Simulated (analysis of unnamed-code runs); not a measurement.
# Gap states of Br_S(1) in a monolayer of NbS₂Br₂

Br on an S site (Br_S(1)) in a single layer of NbS₂Br₂, cut from the P1̄ crystal, in a cell of 40 atoms before the defect (PBE). None of the levels drawn is filled. The number in brackets tells inequivalent sites apart, in the order of the run's input.

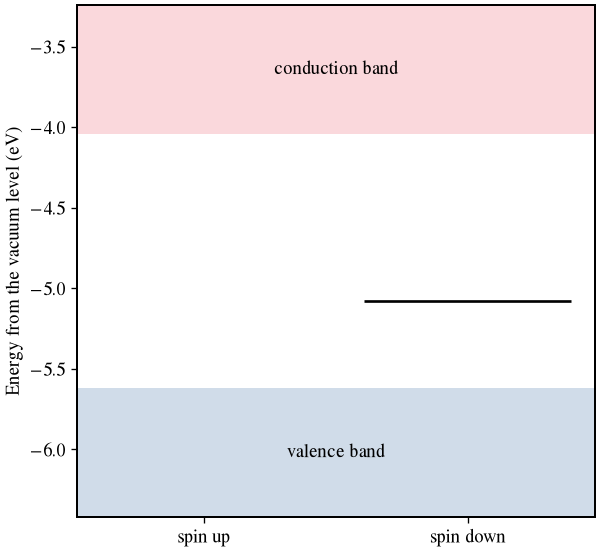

The host's gap runs from 5.62 to 4.04 eV below the vacuum, so it is 1.58 eV wide. PBE makes the gap too small as a rule. More than 0.15 eV from its edges the defect has no filled level, and one empty one, 0.54 eV (spin down) above the valence edge. Only a total moment of 1 μB was run, so a state with another moment may lie lower. The layer was cut from the bulk crystal; whether it can stand alone isn't tested. These are one-particle levels of the neutral defect at the zone centre; they show where charge could go, not at which Fermi level the charge changes.

Values given without a source come from calculations.

Measured cost of this study's runs, whether or not they are used above (cutoff 420 eV), all on 4 threads of Arm Neoverse V1, shared host:

| run | level | formula | atoms | k-mesh | wall time |
| --- | --- | --- | --- | --- | --- |
| cell relaxation | PBE | NbS2Br2 | 10 | 6×6×1 | 2.2 min |
| SCF | PBE | NbS2Br2 | 40 | 1×1×1 | 9.5 s |
| relaxation of atoms | PBE | NbS2Br2 | 40 | 1×1×1 | 53 s |
| SCF and bands | PBE | NbS2Br2 | 10 | 2×2×1 | 31 s |
| relaxation of atoms | PBE, spin-polarised | Nb8S15Br17 | 40 | 1×1×1 | 4 min |
| SCF | PBE, spin-polarised | Nb8S15Br17 | 40 | 1×1×1 | 2.7 min |
